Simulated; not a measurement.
# Mn on the Ca site in CaO: how the atoms around it move

Mn on the Ca site in CaO, a crystal with space group Fm3̄m: neutral, in a supercell of 54 atoms whose total spin moment was set to 5 μB. The atoms were relaxed with r²SCAN.

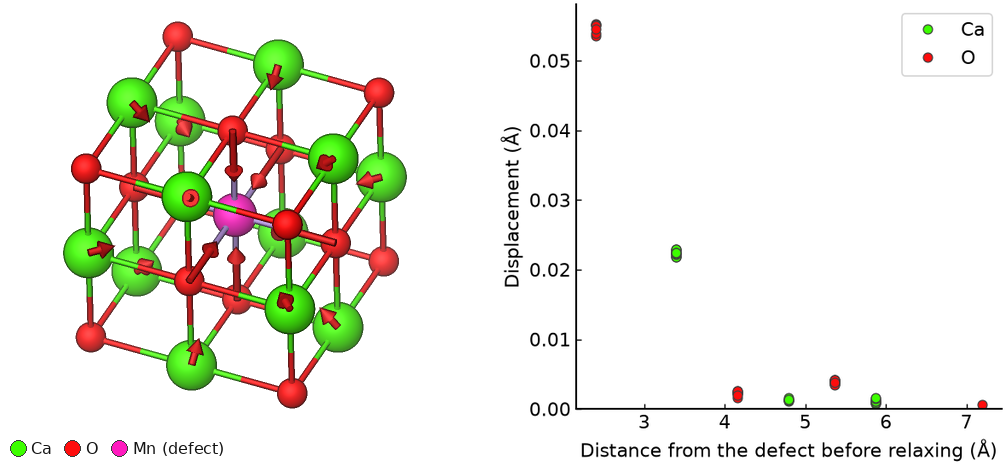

Left: the surroundings of the defect before relaxing, with arrows 27 times as long as the displacements. Right: how far each other atom moves.

The nearest neighbours of the Mn atom are six O. Their distance from it shrinks from 2.40 to 2.34 Å on average. The largest displacement of another atom is 0.06 Å; beyond 5.1 Å, half the shortest distance between a defect and its periodic image, no atom moves by more than 0.01 Å.

Cost of the run (relaxation of atoms, r2SCAN, spin-polarised, Ca26MnO27, 54 atoms, k-mesh 1×1×1, cutoff 500 eV): 2.6 min of wall time on 4 threads of Arm Neoverse V2, shared host.
